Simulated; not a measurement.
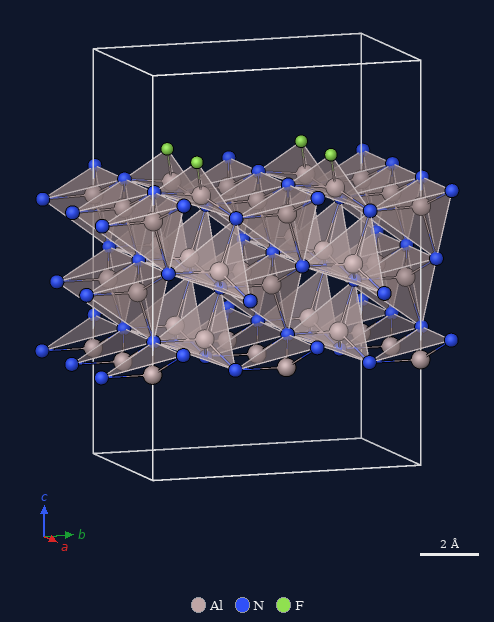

Figure 1. The structure as given in the input (polyhedral view of the 2 × 2 repeat of the cell, with the vacuum cut short, seen slightly off an axis; polyhedra are completed across the faces of the cell). An atom can appear more than once, as a periodic image.

# Al₆N₆F: geometry relaxation (part 1 of 3)

The run: geometry relaxation of Al₆N₆F (slab, 13 atoms in the cell). Method and program: DFT r2SCAN, scalar-relativistic, plane waves, PAW, spin-polarised.

The structure derives from an entry of the Crystallography Open Database. The input holds or restrains some coordinates. Forces given for the steps count only the free coordinates. It belongs to a series of runs on one base structure; here: F put at a hollow Al-N-Al site. Figures and captions count atoms from 1; the log counts them from 0 in places.

## Input file
```yaml
crystal:
  lattice:
    - [3.1066653462, 0.0, 0.0]
    - [0.0, 4.9784048411, 0.0]
    - [0.0, 0.0, 25.2777192586]
  atoms:
    - { symbol: Al, position: [0.0, 0.998307098, 0.3362645147] }
    - { symbol: "N", position: [0.0, 0.616692902, 0.3362645147] }
    - { symbol: Al, position: [0.5, 0.498307098, 0.371743073] }
    - { symbol: "N", position: [0.5, 0.116692902, 0.371743073] }
    - { symbol: Al, position: [0.5, 0.998307098, 0.4427001897] }
    - { symbol: "N", position: [0.5, 0.616692902, 0.4427001897] }
    - { symbol: Al, position: [0.0, 0.4963504964, 0.4760801696] }
    - { symbol: "N", position: [0.0, 0.1166534295, 0.4769050737] }
    - { symbol: Al, position: [0.0, 1.0037511987, 0.5515439175] }
    - { symbol: "N", position: [0.0, 0.6223036345, 0.5490497366] }
    - { symbol: Al, position: [0.5, 0.4730790238, 0.5738905401] }
    - { symbol: "N", position: [0.5, 0.1216986169, 0.5815206625] }
    - { symbol: F, position: [0.8333333333, 0.3663779523, 0.6274108786], spin: 1.0 }
basis:
  ecutwfc: 500
kpoints:
  mp_grid: { grid: [9, 6, 1] }
hamiltonian:
  xc: r2scan
scf:
  occupations: { method: gaussian, width: 0.05 }
output:
  forces: true
  eigenvalues: true
  populations: true
  write_density: true
  write_potential: true
  elf: true
  volumetric_format: npy
magnetization:
  spin_polarized: true
relax:
  adjacent_minimum: "off"
  f_tol: 0.03
  max_steps: 70
  constraints: [{ sites: [0, 1, 2, 3, 4, 5] }]
efield:
  axis: 3
  dipole_correction: true
  ramp_width: 0.04
```

Launched with:
```bash
dft run input.yaml --threads 2 --pin off --max-ram 5120MiB --backend cpu --events-out ev --progress --plain --runs-dir out
```

## Output
```
Engine: dft, x86_64-unknown-linux-gnu
Pseudopotentials: kind: paw
Pseudopotential: Al, paw, valence charge 3, recommended cutoff 500 eV (meta_gga), Al.paw
Pseudopotential: N, paw, valence charge 5, recommended cutoff 500 eV (meta_gga), N.paw
Pseudopotential: F, paw, valence charge 7, recommended cutoff 500 eV (meta_gga), F.paw
Functional definition: r2SCAN
  parameter k0 = 0.174
  parameter k1 = 0.065
  parameter a1 = 4.9479
  exchange = r2scan_x(k0 = k0, k1 = k1, a1 = a1)
  correlation = r2scan_c
Crystal: 13 atoms, lattice volume = 390.951 Å³
Basis set: ecut = 500 eV, 9965 PW (Γ), exchange–correlation on 96×160×768 points (64 copies of the dense FFT grid, shifted against one another)
Bands: 41, of which v1, the nominal top of the filled ones, is band 28 counted from 1 (27 counted from 0)
Symmetry: 1 space group operations
k-points: 28 of 54 (time reversal used)
Non-local potential: Al, projectors of the file, l = 0: 2, l = 1: 2, l = 2: 1
Non-local potential: N, projectors of the file, l = 0: 2, l = 1: 2, l = 2: 1
Non-local potential: F, projectors of the file, l = 0: 2, l = 1: 2, l = 2: 1
PAW form: soft (Blöchl's): semilocal exchange-correlation on the pseudo side does not see the compensation charge
PAW frozen core: Al, regenerated for the run's functional (the file was generated under x = pbe(κ = 0.804, μ = 0.2195149727645171), c = pbe(β = 0.06672455060314922))
PAW frozen core: N, regenerated for the run's functional (the file was generated under x = pbe(κ = 0.804, μ = 0.2195149727645171), c = pbe(β = 0.06672455060314922))
PAW frozen core: F, regenerated for the run's functional (the file was generated under x = pbe(κ = 0.804, μ = 0.2195149727645171), c = pbe(β = 0.06672455060314922))
PAW one-centre angular grid: Al, 302 points (default); XC on 160 Gauss nodes
PAW one-centre angular grid: N, 302 points (default); XC on 160 Gauss nodes
PAW one-centre angular grid: F, 302 points (default); XC on 160 Gauss nodes
Initial density: superposition of atomic densities (neutral atoms: chi_scale 0, normalization atom)
Starting moments: Σ|m| = 1 μB on 1 of 13 sites
Initial wavefunctions: pseudopotential atomic-orbital guess
Functional: x = r2scan, c = r2scan; τ floored in thin density (d = 2e-4 eV/Å³)
SCF iter   1: F=—  HF=-6386.615061 eV  |F-HF|=—  |Δ(HF+E_count)|=         —  Δρ=5.18e-2 (↑5.18e-2 ↓5.15e-2)  dr2=5.08e1  dr2_τ=1.19e0  dr2_m=6.43e-1  M=1.000 μB ∫|m|=1.064 μB  β_m=0.30  ethr=3.10e-3  p=0.000 e·Å  D=1.88e-7 V/Å  ΔV_dip=-0.00 eV  dr2_dipole=9.03e-2  V_vac-E_F(+/−)=11.39/11.39 eV  ⟨swp⟩=8.8  Hψ=13286  notcnv=0  defer=82
efield: sawtooth ramp at fractional position 0.9618 (placed from the atoms, in the widest stretch of the axis that holds none; the zero of the levels goes with the place), width 0.0400; the density the first Hamiltonian is built on has a dipole p = 0.000 e·Å; the dipole correction subtracts the counter field D = 1.88e-7 V/Å, which shifts the + side's vacuum level by -0.00 eV against the − side's; the planar-averaged density in the ramp window peaks in size at 1.3e-6 e/Å³
preconditioner: auto → Resta (q_TF=auto, 1.968 Å⁻¹)  ε∞=1.9  [insulator: Δε(μ)=0.714 eV  Ē_g=14.781 eV  σ=0.050 eV  W_gap=1.00  n_scr=40 (ndim 8)  ℏωp=13.7 eV  f_vac=0.582  D(μ)=0.00/eV (n_scr^D=0)  ε∞_Penn≈1.9  vacuum switching on, ρ_ref=1.6e-2 e/Å³]
spin=Collinear: Resta preconditioning applied to the charge; magnetization (m = ρ↑ − ρ↓) channel mixes plain (no charge-response kernel on spin).
SCF iter   2: F=—  HF=-6374.561059 eV  |F-HF|=—  |Δ(HF+E_count)|=    1.21e1  Δρ=2.68e-2 (↑2.21e-2 ↓2.68e-2)  dr2=8.92e0  dr2_τ=1.92e-1  dr2_m=5.70e-1  M=1.000 μB ∫|m|=1.074 μB  β_m=0.30  ethr=3.10e-3  p=-0.121 e·Å  D=-5.60e-2 V/Å  ΔV_dip=1.41 eV  dr2_dipole=6.28e-2  V_vac-E_F(+/−)=9.02/7.60 eV  ⟨swp⟩=4.8  Hψ=6750  notcnv=0  defer=384  κ⁻¹=1.0e0(r=1)
SCF iter   3: F=—  HF=-6373.492691 eV  |F-HF|=—  |Δ(HF+E_count)|=    1.07e0  Δρ=1.46e-2 (↑1.39e-2 ↓1.46e-2)  dr2=1.15e0  dr2_τ=5.13e-2  dr2_m=2.71e-1  M=1.000 μB ∫|m|=1.076 μB  β_m=0.30  ethr=3.10e-3  p=-0.269 e·Å  D=-1.24e-1 V/Å  ΔV_dip=3.14 eV  dr2_dipole=1.49e-2  V_vac-E_F(+/−)=8.01/4.86 eV  ⟨swp⟩=5.9  Hψ=5819  notcnv=0  defer=367  κ⁻¹=5.5e-2(r=2)
SCF iter   4: F=—  HF=-6373.747835 eV  |F-HF|=—  |Δ(HF+E_count)|=   2.55e-1  Δρ=1.08e-2 (↑9.56e-3 ↓1.08e-2)  dr2=4.65e-1  dr2_τ=9.18e-3  dr2_m=1.80e-1  M=1.000 μB ∫|m|=1.084 μB  β_m=0.30  ethr=2.09e-3  p=-0.222 e·Å  D=-1.03e-1 V/Å  ΔV_dip=2.60 eV  dr2_dipole=1.93e-4  V_vac-E_F(+/−)=7.46/4.86 eV  ⟨swp⟩=3.1  Hψ=3115  notcnv=0  defer=367  κ⁻¹=7.8e-3(r=3)
SCF iter   5: F=—  HF=-6373.840877 eV  |F-HF|=—  |Δ(HF+E_count)|=   9.30e-2  Δρ=5.81e-3 (↑5.70e-3 ↓5.81e-3)  dr2=2.70e-2  dr2_τ=2.25e-3  dr2_m=1.10e-1  M=1.000 μB ∫|m|=1.086 μB  β_m=0.30  ethr=8.46e-4  p=-0.199 e·Å  D=-9.23e-2 V/Å  ΔV_dip=2.33 eV  dr2_dipole=1.66e-3  V_vac-E_F(+/−)=7.04/4.71 eV  ⟨swp⟩=4.8  Hψ=4265  notcnv=0  defer=355  κ⁻¹=6.4e-4(r=4)
SCF iter   6: F=—  HF=-6373.887283 eV  |F-HF|=—  |Δ(HF+E_count)|=   4.64e-2  Δρ=4.56e-3 (↑4.29e-3 ↓4.56e-3)  dr2=5.51e-3  dr2_τ=1.25e-3  dr2_m=6.86e-2  M=1.000 μB ∫|m|=1.089 μB  β_m=0.30  ethr=4.90e-5  p=-0.216 e·Å  D=-9.99e-2 V/Å  ΔV_dip=2.52 eV  dr2_dipole=1.18e-4  V_vac-E_F(+/−)=7.05/4.52 eV  ⟨swp⟩=4.0  Hψ=4203  notcnv=0  defer=356  κ⁻¹=3.6e-4(r=5)
SCF iter   7: F=—  HF=-6373.915581 eV  |F-HF|=—  |Δ(HF+E_count)|=   2.83e-2  Δρ=3.61e-3 (↑3.36e-3 ↓3.61e-3)  dr2=2.82e-3  dr2_τ=7.60e-4  dr2_m=4.27e-2  M=1.000 μB ∫|m|=1.092 μB  β_m=1.20  ethr=1.00e-5  p=-0.221 e·Å  D=-1.02e-1 V/Å  ΔV_dip=2.58 eV  dr2_dipole=2.77e-5  V_vac-E_F(+/−)=7.06/4.48 eV  ⟨swp⟩=2.6  Hψ=4242  notcnv=0  defer=353
Mixer restart at iter 7: flushing history
spin-set hold released at iteration 7 (site moments contracting): the magnetisation degrees of freedom join the quasi-Newton model from the next iteration; the mixer history was flushed
SCF iter   8: F=—  HF=-6373.953365 eV  |F-HF|=—  |Δ(HF+E_count)|=   3.78e-2  Δρ=1.82e-3 (↑5.23e-4 ↓1.82e-3)  dr2=1.61e-2  dr2_τ=3.64e-4  dr2_m=2.45e-3  M=1.000 μB ∫|m|=1.109 μB  β_m=1.20  ethr=5.12e-6  p=-0.222 e·Å  D=-1.03e-1 V/Å  ΔV_dip=2.60 eV  dr2_dipole=2.14e-4  V_vac-E_F(+/−)=6.96/4.36 eV  ⟨swp⟩=3.5  Hψ=5549  notcnv=0  defer=353  κ⁻¹=1.0e0(r=1)
SCF iter   9: F=—  HF=-6373.954267 eV  |F-HF|=—  |Δ(HF+E_count)|=   9.02e-4  Δρ=7.82e-4 (↑6.71e-4 ↓7.82e-4)  dr2=5.40e-3  dr2_τ=5.85e-5  dr2_m=1.46e-4  M=1.000 μB ∫|m|=1.110 μB  β_m=1.20  ethr=5.12e-6  p=-0.227 e·Å  D=-1.05e-1 V/Å  ΔV_dip=2.66 eV  dr2_dipole=5.10e-5  V_vac-E_F(+/−)=7.00/4.34 eV  ⟨swp⟩=3.0  Hψ=4452  notcnv=0  defer=345  κ⁻¹=1.6e-1(r=2)
SCF iter  10: F=—  HF=-6373.958408 eV  |F-HF|=—  |Δ(HF+E_count)|=   4.14e-3  Δρ=4.07e-4 (↑4.07e-4 ↓4.00e-4)  dr2=1.20e-3  dr2_τ=2.39e-5  dr2_m=9.55e-6  M=1.000 μB ∫|m|=1.110 μB  β_m=1.20  ethr=5.12e-6  p=-0.231 e·Å  D=-1.07e-1 V/Å  ΔV_dip=2.70 eV  dr2_dipole=2.60e-6  V_vac-E_F(+/−)=7.05/4.35 eV  ⟨swp⟩=2.2  Hψ=3983  notcnv=0  defer=345  κ⁻¹=1.5e-2(r=3)
SCF iter  11: F=—  HF=-6373.961268 eV  |F-HF|=—  |Δ(HF+E_count)|=   2.86e-3  Δρ=1.83e-4 (↑1.70e-4 ↓1.83e-4)  dr2=2.51e-4  dr2_τ=5.29e-6  dr2_m=1.37e-5  M=1.000 μB ∫|m|=1.108 μB  β_m=1.20  ethr=2.18e-6  p=-0.232 e·Å  D=-1.07e-1 V/Å  ΔV_dip=2.72 eV  dr2_dipole=2.31e-6  V_vac-E_F(+/−)=7.07/4.35 eV  ⟨swp⟩=2.0  Hψ=3795  notcnv=0  defer=345  κ⁻¹=4.8e-3(r=4)
SCF iter  12: F=—  HF=-6373.962277 eV  |F-HF|=—  |Δ(HF+E_count)|=   1.01e-3  Δρ=5.91e-5 (↑4.81e-5 ↓5.91e-5)  dr2=1.90e-5  dr2_τ=5.45e-7  dr2_m=7.37e-7  M=1.000 μB ∫|m|=1.107 μB  β_m=1.20  ethr=4.56e-7  p=-0.234 e·Å  D=-1.08e-1 V/Å  ΔV_dip=2.73 eV  dr2_dipole=4.10e-8  V_vac-E_F(+/−)=7.09/4.35 eV  ⟨swp⟩=3.1  Hψ=4159  notcnv=0  defer=345  κ⁻¹=4.7e-4(r=5)
SCF iter  13: F=-6373.962377 eV  HF=-6373.962355 eV  |F-HF|=2.22e-5  |Δ(HF+E_count)|=   7.80e-5  Δρ=3.39e-5 (↑3.27e-5 ↓3.39e-5)  dr2=6.40e-6  dr2_τ=1.99e-7  dr2_m=9.42e-8  M=1.000 μB ∫|m|=1.106 μB  ethr=3.45e-8  p=-0.234 e·Å  D=-1.08e-1 V/Å  ΔV_dip=2.74 eV  dr2_dipole=1.84e-8  V_vac-E_F(+/−)=7.09/4.35 eV  ⟨swp⟩=35.2  Hψ=32197  notcnv=0
SCF 1 converged in 13 iterations: F = -6373.962377 eV  dr2 = 6.40e-6
  Residual-converged pass: ⟨swp⟩=1.1  Hψ=2524  notcnv=0  max |occ|·‖R‖ = 6.9e-9 eV (tolerance 1.0e-8 eV)  dr2=6.40e-6  dr2_τ=1.99e-7  dr2_m=9.42e-8  dr2_onsite=9.77e-6  max |Δocc| = 3.8e-98
  greatest PAW one-centre occupation: 0.941 electrons in one spin orbital (limit 2), on the F atom at site 12 (counted from 0), in its partial waves of l = 0
relax step   1: F+E_penalty+E_count = -6373.96237725 eV  Δ(F+E_penalty+E_count) = +0.000e0 eV  max|allowed force component| = 2.934e0 eV/Å  Δτ_max = 0.0000 Å  (13 SCF iters, dr2 threshold 2.25e-5 eV, accepted)
Initial density: handed on by an earlier stage of this run
Starting moments: Σ|m| = 1 μB on 1 of 13 sites; this step starts from the density that it was given
Initial wavefunctions: those handed on with the density
iter 1 solved again at ethr=5.58e-4 eV; its pass at ethr=3.10e-3 eV (dr2=3.07e-1 eV) is discarded
SCF iter   1: F=—  HF=-6374.809520 eV  |F-HF|=—  |Δ(HF+E_count)|=         —  Δρ=1.11e-2 (↑5.83e-3 ↓1.11e-2)  dr2=3.08e-1  dr2_τ=6.51e-1  dr2_m=1.83e-1  M=1.000 μB ∫|m|=1.129 μB  β_m=1.20  ethr=5.58e-4  p=-0.234 e·Å  D=-1.08e-1 V/Å  ΔV_dip=2.74 eV  dr2_dipole=7.47e-5  V_vac-E_F(+/−)=7.26/4.52 eV  ⟨swp⟩=1.9  Hψ=10423  notcnv=0  defer=355
efield: sawtooth ramp at fractional position 0.9618 (handed on by an earlier solve), width 0.0400; the density the first Hamiltonian is built on has a dipole p = -0.234 e·Å; the dipole correction subtracts the counter field D = -1.08e-1 V/Å, which shifts the + side's vacuum level by +2.74 eV against the − side's; the planar-averaged density in the ramp window peaks in size at 8.3e-7 e/Å³
preconditioner: auto → Resta (q_TF=auto, 1.968 Å⁻¹)  ε∞=2.2  [insulator: Δε(μ)=1.106 eV  Ē_g=12.587 eV  σ=0.050 eV  W_gap=1.00  n_scr=40 (ndim 8)  ℏωp=13.7 eV  f_vac=0.599  D(μ)=0.00/eV (n_scr^D=0)  ε∞_Penn≈2.2  vacuum switching on, ρ_ref=1.1e-2 e/Å³]
spin=Collinear: Resta preconditioning applied to the charge; magnetization (m = ρ↑ − ρ↓) channel mixes plain (no charge-response kernel on spin).
SCF iter   2: F=—  HF=-6374.921986 eV  |F-HF|=—  |Δ(HF+E_count)|=   1.12e-1  Δρ=3.42e-3 (↑3.34e-3 ↓3.42e-3)  dr2=8.70e-2  dr2_τ=1.82e-3  dr2_m=2.34e-3  M=1.000 μB ∫|m|=1.106 μB  β_m=1.20  ethr=5.58e-4  p=-0.241 e·Å  D=-1.12e-1 V/Å  ΔV_dip=2.82 eV  dr2_dipole=1.73e-5  V_vac-E_F(+/−)=7.37/4.55 eV  ⟨swp⟩=3.1  Hψ=4175  notcnv=0  defer=355  κ⁻¹=1.0e0(r=1)
SCF iter   3: F=—  HF=-6374.923859 eV  |F-HF|=—  |Δ(HF+E_count)|=   1.87e-3  Δρ=2.36e-3 (↑2.15e-3 ↓2.36e-3)  dr2=3.56e-2  dr2_τ=5.13e-4  dr2_m=2.14e-4  M=1.000 μB ∫|m|=1.108 μB  β_m=1.20  ethr=1.58e-4  p=-0.244 e·Å  D=-1.13e-1 V/Å  ΔV_dip=2.86 eV  dr2_dipole=5.05e-5  V_vac-E_F(+/−)=7.43/4.57 eV  ⟨swp⟩=2.4  Hψ=3908  notcnv=0  defer=376  κ⁻¹=1.8e-2(r=2)
SCF iter   4: F=—  HF=-6374.929595 eV  |F-HF|=—  |Δ(HF+E_count)|=   5.74e-3  Δρ=9.17e-4 (↑9.17e-4 ↓8.27e-4)  dr2=4.96e-3  dr2_τ=9.49e-5  dr2_m=5.90e-5  M=1.000 μB ∫|m|=1.108 μB  β_m=1.20  ethr=6.47e-5  p=-0.251 e·Å  D=-1.16e-1 V/Å  ΔV_dip=2.94 eV  dr2_dipole=5.53e-5  V_vac-E_F(+/−)=7.51/4.56 eV  ⟨swp⟩=2.0  Hψ=3743  notcnv=0  defer=376  κ⁻¹=2.9e-3(r=3)
SCF iter   5: F=—  HF=-6374.931898 eV  |F-HF|=—  |Δ(HF+E_count)|=   2.30e-3  Δρ=3.20e-4 (↑3.20e-4 ↓2.82e-4)  dr2=6.94e-4  dr2_τ=1.19e-5  dr2_m=2.13e-5  M=1.000 μB ∫|m|=1.106 μB  β_m=1.20  ethr=9.02e-6  p=-0.256 e·Å  D=-1.19e-1 V/Å  ΔV_dip=3.00 eV  dr2_dipole=8.54e-7  V_vac-E_F(+/−)=7.55/4.55 eV  ⟨swp⟩=2.2  Hψ=3803  notcnv=0  defer=378  κ⁻¹=1.0e-3(r=4)
SCF iter   6: F=—  HF=-6374.932407 eV  |F-HF|=—  |Δ(HF+E_count)|=   5.09e-4  Δρ=1.17e-4 (↑1.08e-4 ↓1.17e-4)  dr2=1.09e-4  dr2_τ=2.30e-6  dr2_m=1.74e-6  M=1.000 μB ∫|m|=1.106 μB  β_m=1.20  ethr=1.26e-6  p=-0.258 e·Å  D=-1.19e-1 V/Å  ΔV_dip=3.02 eV  dr2_dipole=1.54e-6  V_vac-E_F(+/−)=7.57/4.55 eV  ⟨swp⟩=2.0  Hψ=3867  notcnv=0  defer=378  κ⁻¹=1.1e-4(r=5)
SCF iter   7: F=-6374.932512 eV  HF=-6374.932484 eV  |F-HF|=2.86e-5  |Δ(HF+E_count)|=   7.70e-5  Δρ=4.93e-5 (↑4.93e-5 ↓4.90e-5)  dr2=1.92e-5  dr2_τ=5.16e-7  dr2_m=6.58e-7  M=1.000 μB ∫|m|=1.106 μB  ethr=1.82e-7  p=-0.257 e·Å  D=-1.19e-1 V/Å  ΔV_dip=3.01 eV  dr2_dipole=9.27e-8  V_vac-E_F(+/−)=7.56/4.55 eV  ⟨swp⟩=26.6  Hψ=27304  notcnv=0
SCF 2 converged in 7 iterations: F = -6374.932512 eV  dr2 = 1.92e-5
  greatest PAW one-centre occupation: 0.937 electrons in one spin orbital (limit 2), on the F atom at site 12 (counted from 0), in its partial waves of l = 0
relax step   2: F+E_penalty+E_count = -6374.93251250 eV  Δ(F+E_penalty+E_count) = -9.701e-1 eV  max|allowed force component| = 1.984e0 eV/Å  Δτ_max = 0.1948 Å  (7 SCF iters, dr2 threshold 1.00e-4 eV, accepted)
[... from here on the SCF iterations and repeated set-up lines of each step are left out, up to the last step ...]
SCF 3 converged in 8 iterations: F = -6375.550575 eV  dr2 = 6.12e-6
relax step   3: F+E_penalty+E_count = -6375.55057509 eV  Δ(F+E_penalty+E_count) = -6.181e-1 eV  max|allowed force component| = 1.387e0 eV/Å  Δτ_max = 0.1949 Å  (8 SCF iters, dr2 threshold 1.00e-4 eV, accepted)
SCF 4 converged in 7 iterations: F = -6375.794559 eV  dr2 = 6.94e-6
relax step   4: F+E_penalty+E_count = -6375.79455891 eV  Δ(F+E_penalty+E_count) = -2.440e-1 eV  max|allowed force component| = 7.252e-1 eV/Å  Δτ_max = 0.1949 Å  (7 SCF iters, dr2 threshold 1.00e-4 eV, accepted)
SCF 5 converged in 7 iterations: F = -6375.922065 eV  dr2 = 1.14e-5
relax step   5: F+E_penalty+E_count = -6375.92206454 eV  Δ(F+E_penalty+E_count) = -1.275e-1 eV  max|allowed force component| = 3.500e-1 eV/Å  Δτ_max = 0.1949 Å  (7 SCF iters, dr2 threshold 1.00e-4 eV, accepted)
SCF 6 converged in 7 iterations: F = -6376.006048 eV  dr2 = 8.08e-6
relax step   6: F+E_penalty+E_count = -6376.00604750 eV  Δ(F+E_penalty+E_count) = -8.398e-2 eV  max|allowed force component| = 3.440e-1 eV/Å  Δτ_max = 0.2000 Å  (7 SCF iters, dr2 threshold 2.85e-5 eV, accepted)
SCF 7 converged in 7 iterations: F = -6376.081574 eV  dr2 = 6.43e-6
relax step   7: F+E_penalty+E_count = -6376.08157401 eV  Δ(F+E_penalty+E_count) = -7.553e-2 eV  max|allowed force component| = 3.182e-1 eV/Å  Δτ_max = 0.1951 Å  (7 SCF iters, dr2 threshold 2.76e-5 eV, accepted)
SCF 8 converged in 7 iterations: F = -6376.145452 eV  dr2 = 4.42e-6
relax step   8: F+E_penalty+E_count = -6376.14545167 eV  Δ(F+E_penalty+E_count) = -6.388e-2 eV  max|allowed force component| = 2.543e-1 eV/Å  Δτ_max = 0.2000 Å  (7 SCF iters, dr2 threshold 8.67e-5 eV, accepted)
SCF 9 converged in 7 iterations: F = -6376.195399 eV  dr2 = 4.64e-6
relax step   9: F+E_penalty+E_count = -6376.19539906 eV  Δ(F+E_penalty+E_count) = -4.995e-2 eV  max|allowed force component| = 1.847e-1 eV/Å  Δτ_max = 0.2000 Å  (7 SCF iters, dr2 threshold 4.13e-5 eV, accepted)
SCF 10 converged in 7 iterations: F = -6376.227814 eV  dr2 = 3.44e-6
relax step  10: F+E_penalty+E_count = -6376.22781367 eV  Δ(F+E_penalty+E_count) = -3.241e-2 eV  max|allowed force component| = 1.140e-1 eV/Å  Δτ_max = 0.2000 Å  (7 SCF iters, dr2 threshold 1.80e-5 eV, accepted)
SCF 11 converged in 7 iterations: F = -6376.241554 eV  dr2 = 4.71e-6
relax step  11: F+E_penalty+E_count = -6376.24155443 eV  Δ(F+E_penalty+E_count) = -1.374e-2 eV  max|allowed force component| = 2.910e-2 eV/Å  Δτ_max = 0.1856 Å  (7 SCF iters, dr2 threshold 4.95e-6 eV, accepted)
SCF 12 converged in 4 iterations: F = -6376.241556 eV  dr2 = 3.87e-8
relax step  12: F+E_penalty+E_count = -6376.24155585 eV  Δ(F+E_penalty+E_count) = -1.416e-6 eV  max|allowed force component| = 3.020e-2 eV/Å  Δτ_max = 0.0000 Å  (4 SCF iters, accepted)
```

Time and hardware: the r2SCAN relaxation behind this (13 atoms in its input) took 17 min of wall time on 2 threads of Intel Xeon Platinum 8488C (Sapphire Rapids), with a peak memory of 2.1 GiB. The host was shared, and the program was a development build.
